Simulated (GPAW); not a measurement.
# Bands of BN along high-symmetry lines

Qingsongite (BN), cubic, space group F4̄3m (No. 216), with a = 3.615 Å. The bands below were computed with PBE in GPAW (a plane-wave cutoff of 600 eV). Dots are the computed points. Zero is the top of the valence band.

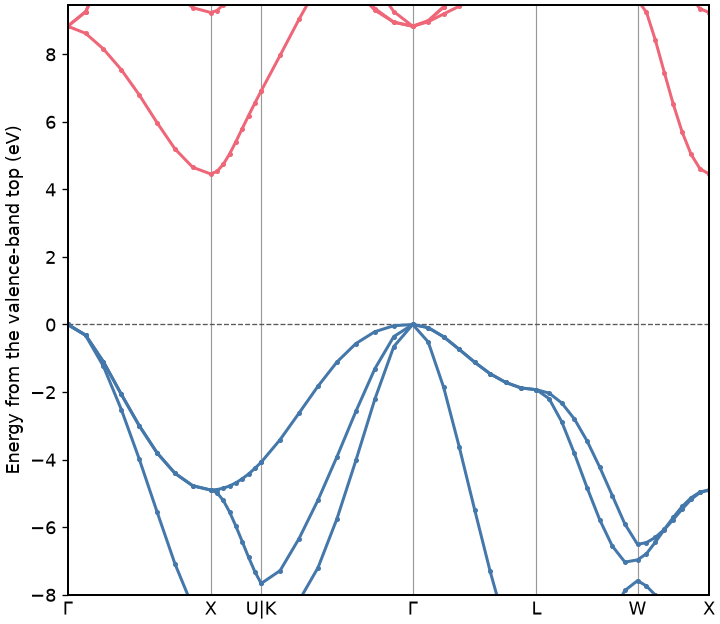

Along this path the valence-band top lies at Γ and the conduction-band bottom at X. The gap between them is 4.46 eV and indirect; the smallest vertical gap is 8.83 eV, at Γ. Gaps from PBE tend to fall short of measured ones, often by a third or more.

| point | highest filled (eV) | lowest empty (eV) | difference (eV) |
| --- | --- | --- | --- |
| Γ | 0.00 | 8.83 | 8.83 |
| X | −4.90 | 4.46 | 9.36 |
| U | −4.08 | 6.91 | 10.99 |
| K | −4.08 | 6.91 | 10.99 |
| L | −1.93 | 10.14 | 12.07 |
| W | −6.51 | 9.61 | 16.12 |

Some of these levels lie outside the frame of the plot.

Wall times in the study that this comes from, which may hold more runs than are used here (GPAW, PBE, BN, 2 atoms, cutoff 600 eV), all on 8 MPI ranks of Intel Xeon at 2.50GHz (Skylake/Cascade Lake), shared host:

| run | k-mesh | wall time |
| --- | --- | --- |
| SCF | 12×12×12 | 33 s |
| bands | – | 28 s |

Each time is that of one step. Some steps read the files of earlier runs, which need not all be listed here.
